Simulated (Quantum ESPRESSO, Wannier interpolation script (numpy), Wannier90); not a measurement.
# Fe: Hall response at cheaper and tighter settings, part 3 of 3

Cheaper and tighter settings are run for Fe. Which results move?

Quantum ESPRESSO and Wannier90; PBE, plane waves, spinors with spin–orbit coupling; Wannier interpolation.

So far. Step 10 (SCF on spinors, Quantum ESPRESSO): The run ends ferromagnetic, in the typed pattern. Step 10 (SCF on spinors, Quantum ESPRESSO): Against the run before, the free energy moves by -51 meV an atom.

The database entry behind the starting cell differs from later determinations by our own check (an axis about 0.7 % long against later determinations), so it need not match the best structure at ambient conditions.

## (12) Berry-phase sums

Level of this step: Wannier interpolation of PBE plane-wave DFT on spinors with spin-orbit coupling, PseudoDojo norm-conserving fully relativistic potentials; rigid bands, intrinsic parts; majority spin along the axis (Wannier interpolation script (numpy)).

The same sums are made on Wannier90's model.

Contents of berry.in:

```
seed = w
model = wannier90
reduce_mesh = true
fermi_energy = 17.28484
temperature = 300
threads = 4
electrons = 8
moments = 0.000 0.000 2.529
meshes = 48 48 48  104 104 104  152 152 152
outer_window = 8.97 65.5
frozen_window = 8.97 21.28
broadening = 0.2
plane = -0.5 -0.5 -0.0  1 0 0  0 1 0
plane_points = 61
node_window = 0.2
node_mesh = 14
```

On the command line:

```console
> python berry.py berry.in
```

Output:

```text
Wannier interpolation of Berry-phase quantities

 bands 38, functions 18, k-points 512 (8 8 8), neighbours 12
 states in the outer window: 30 to 37; frozen: 10 to 12
 subspace: Omega_I = 10.4920 A^2 [...]; least singular value of the projections 2.43e-01; [...]; share on the trial orbitals 0.9834
 total spread 19.1562 A^2
   n      centre (A)                     spread (A^2)
   1    0.0000    0.0000    0.0000     1.6990
   2    0.0000    0.0000    0.0000     1.7524
   3    0.0000    0.0000    0.0000     1.6734
   4    0.0000    0.0000    0.0000     1.7425
   5    0.0000    0.0000    0.0000     1.6734
   6    0.0000    0.0000    0.0000     1.7425
[...]
sums are averaged over 16 operations of the point group (8 with time reversal)
 Fermi level of the model for 8 electrons at 300 K: 17.2795 eV (-5 meV from the typed one)
 model ready after 10 s

 anomalous Hall conductivity at the Fermi level (S/cm)
   mesh            T = 0: yz          zx          xy    |  T: yz          zx          xy       seconds   points summed
   48   48   48          0.0         0.0      -489.5  |         0.0         0.0      -538.6      13.3    110592
  104  104  104          0.0         0.0      -490.6  |         0.0         0.0      -661.0      12.0    100352
  152  152  152          0.0         0.0      -668.7  |         0.0         0.0      -627.0      33.0    281600
 mesh 48 48 48: spin Hall z:xy x:yz y:zx      28.4     756.7     759.7; orbital    1409.5    1461.7    1460.0; Nernst   0.000   0.000   1.195
 mesh 104 104 104: spin Hall z:xy x:yz y:zx      65.0     733.1     769.1; orbital    1432.3    1439.1    1484.5; Nernst   0.000   0.000   1.366
 mesh 152 152 152: spin Hall z:xy x:yz y:zx      44.8     729.4     752.3; orbital    1454.0    1473.5    1512.5; Nernst   0.000   0.000   1.079
 largest part removed by the averaging on the shifted mesh 48 48 48 (noise of model and mesh): ahc 4, shc 137, ohc 15

 at the Fermi level, T = 300 K: states below 8.000, density of states 1.246 /eV a cell
 anomalous Nernst conductivity yz zx xy (A/(m K)):     0.000     0.000     1.079
 plasma energies xx yy zz (eV):    6.201    6.201    6.174
 spin moment of the model (muB):    0.000    0.000    2.452
 orbital moment about the atoms (muB):   0.0000   0.0000   0.0600
 spin Hall conductivity ((hbar/e) S/cm); rows current, columns field
   x         0.0        0.0        0.0
             0.0        0.0      729.4
             0.0     -752.3        0.0
   y         0.0        0.0     -729.4
             0.0        0.0        0.0
           752.3        0.0        0.0
   z         0.0       44.8        0.0
           -44.8        0.0        0.0
             0.0        0.0        0.0
 orbital (atom-centred) Hall conductivity ((hbar/e) S/cm); rows current, columns field
   x         0.0        0.0        0.0
             0.0        0.0     1473.5
             0.0    -1512.5        0.0
   y         0.0        0.0    -1473.5
             0.0        0.0        0.0
          1512.5        0.0        0.0
   z         0.0     1454.0        0.0
         -1454.0        0.0        0.0
             0.0        0.0        0.0
[...]
curvature map on 61 x 61 points: largest |Omega| x y z (A^2)       40.2       40.2       98.6

 touching points of neighbouring bands within 0.2 eV: 28 found (4 s; the search isn't exhaustive)
    k (fractional)              lower band  E-EF (eV)  Chern number
   0.1566  -0.1566   0.1711        8       0.102 line or unresolved
  -0.1566   0.1566   0.1711        8       0.102 line or unresolved
   0.4989  -0.4989  -0.2206        7       0.055 line or unresolved
  -0.4989   0.4989  -0.2206        7       0.055 line or unresolved
  -0.1261   0.1261  -0.1172        8       0.069 line or unresolved
   0.1261  -0.1261  -0.1172        8       0.069 line or unresolved
  -0.1016   0.1016   0.0949        8       0.069 line or unresolved
   0.1016  -0.1016   0.0949        8       0.069 line or unresolved
   0.0806  -0.0806  -0.0786        8       0.074 line or unresolved
  -0.0806   0.0806  -0.0786        8       0.074 line or unresolved
  -0.0791   0.0791   0.0781        8       0.075 line or unresolved
   0.2080  -0.2080   0.4416        7      -0.044 line or unresolved
  -0.2080   0.2080   0.4416        7      -0.044 line or unresolved
   0.0337   0.0337  -0.0337        9       0.121       -1
  -0.4708  -0.4708   0.4708        6      -0.109       +1
   0.0811  -0.0811   0.0789        8       0.074 line or unresolved
  -0.0603  -0.4650   0.4650        7       0.115 line or unresolved
  -0.4650  -0.0603   0.4650        7       0.115 line or unresolved
  -0.0603  -0.4650   0.0603        7       0.115 line or unresolved
  -0.4650  -0.0603   0.0603        7       0.115 line or unresolved
  -0.4244   0.4244  -0.1994        7      -0.107 line or unresolved
   0.4244  -0.4244  -0.1994        7      -0.107 line or unresolved
   0.0603   0.4650  -0.0603        7       0.115 line or unresolved
   0.4650   0.0603  -0.0603        7       0.115 line or unresolved
   0.2202  -0.2202   0.4900        7       0.052 line or unresolved
  -0.2202   0.2202   0.4900        7       0.052 line or unresolved
  -0.0337  -0.0337   0.0337        9       0.121       +1
  -0.4755   0.4755   0.2184        7       0.037 line or unresolved

 done after 75 s
```

It took 76 s on 4 threads of Arm Neoverse V2, shared host; peak memory 0.71 GiB.

The model follows the run's bands within 1.5 eV of the Fermi energy to 2.8 meV r.m.s. and 21 meV at worst, inside the 50 and 400 meV that were set as limits.

On the meshes from coarse to fine the Hall conductivity along the spin axis at 300 K reads -539, -661 and -627 S/cm. The last step changes it by about 5 %.

On the meshes from coarse to fine the spin Hall component z:xy at 300 K reads 28, 65 and 45 (hbar/e) S/cm. The last step changes it by about 45 %, so the sum is not converged.

## (13) Side by side

| run | Hall conductivity along the spin axis (S/cm) | spin Hall conductivity ((hbar/e) S/cm) | miss along the path near the Fermi energy, r.m.s. (eV) |
| --- | --- | --- | --- |
| 925.2 eV, SCF 8×8×8, Wannier 5×5×5 | -586 | 48 | 0.04 |
| 1047.6 eV, SCF 10×10×10, Wannier 7×7×7 | -795 | 24 | 0.0068 |
| 1224.5 eV, SCF 13×13×13, Wannier 8×8×8 | -627 | 45 | 0.0028 |

The runs together. The anomalous Hall conductivity by shift of the Fermi energy, zero at the neutral filling:

| shift of the Fermi energy (eV) | 925.2 eV, SCF 8×8×8, Wannier 5×5×5 (S/cm) | 1047.6 eV, SCF 10×10×10, Wannier 7×7×7 (S/cm) | 1224.5 eV, SCF 13×13×13, Wannier 8×8×8 (S/cm) |
| --- | --- | --- | --- |
| -1.4 | 121 | 284 | 148 |
| -1.2 | -988 | -641 | -941 |
| -1.0 | -1180 | -1649 | -1324 |
| -0.8 | 430 | 460 | 469 |
| -0.6 | -111 | 176 | -58.2 |
| -0.4 | -235 | -213 | -106 |
| -0.2 | -504 | -452 | -517 |
| 0.0 | -586 | -795 | -627 |
| 0.2 | -515 | -556 | -475 |
| 0.4 | -458 | -417 | -439 |
| 0.6 | -382 | -371 | -367 |
| 0.8 | -359 | -360 | -353 |
| 1.0 | -365 | -339 | -341 |
| 1.2 | -349 | -339 | -319 |
| 1.4 | -362 | -388 | -350 |

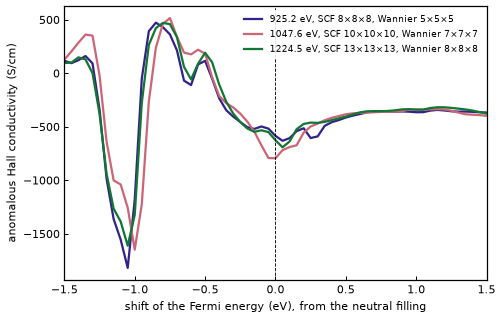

Anomalous Hall conductivity against shift of the Fermi energy.

## (14) Summary of results

```yaml
hall_conductivity_along_the_spin_axis_925p2_ev_scf_8x8x8_wannier_5x5x5: -586 S/cm, in doubt
hall_conductivity_along_the_spin_axis_1047p6_ev_scf_10x10x10_wannier_7x7x7: -795 S/cm
hall_conductivity_along_the_spin_axis_1224p5_ev_scf_13x13x13_wannier_8x8x8: -627 S/cm
```

From the first to the last of the runs compared the Hall conductivity along the spin axis goes from -586 to -627 S/cm; the last two still differ by 168, so even the tightest is not shown to be converged. In doubt for 925.2 eV, SCF 8×8×8, Wannier 5×5×5: the Hall value (not converged in the mesh) and the spin Hall value (on the coarsest mesh the averaging over the point group removed a part that isn't small against it). In doubt for 1047.6 eV, SCF 10×10×10, Wannier 7×7×7: the spin Hall value (on the coarsest mesh the averaging over the point group removed a part that isn't small against it). In doubt for 1224.5 eV, SCF 13×13×13, Wannier 8×8×8: the spin Hall value (not converged in the mesh; on the coarsest mesh the averaging over the point group removed a part that isn't small against it). The spin Hall value goes 48? → 24? → 45? (? marks a value in doubt). The net moment goes 2.47 → 2.32 → 2.46 μB, and the miss along the path 40 → 6.8 → 2.8 meV. Only the intrinsic part is computed; wherever there are carriers, scattering adds side-jump and skew parts of either sign. The typed magnetic state was kept.

Computed beside measured (counted along the magnetisation):

| run | computed (S/cm) | measured | ratio |
| --- | --- | --- | --- |
| 925.2 eV, SCF 8×8×8, Wannier 5×5×5 | 586 | 1032 | 0.57 |
| 1047.6 eV, SCF 10×10×10, Wannier 7×7×7 | 795 | 1032 | 0.77 |
| 1224.5 eV, SCF 13×13×13, Wannier 8×8×8 | 627 | 1032 | 0.61 |

How well it matches: The last run gives 0.61 of the measured value, the right size but not more. The cited paper computes 753 S/cm itself, close to the value here, so the miss is not peculiar to this run. The direction of the moments in the measurement isn't matched here. Measured values hold side-jump and skew-scattering parts, disorder and temperature, and differ between samples; the intrinsic part is sensitive to where the functional puts states near the Fermi energy.

[Logs and program files are shortened in this print: banners, set-up blocks, solver, clock and traceback lines can be left out without a mark of their own.]

[Logs are printed without paths, hosts, clocks, repeated set-up lines and the standing remarks that a program may print on its own settings, such as how far it seeks lower states.]

[Hosts, paths, dates, database ids (printed as entryN), source tags and the programs' standing remarks are cut or masked in the printed files.]

[Where a cell is said to come from a database of computed structures, the database is the Materials Project.]

[Lattice constants of own cells that a recipe calls measured were typed without a cited source.]

[This study's Quantum ESPRESSO runs used version 7.5.]
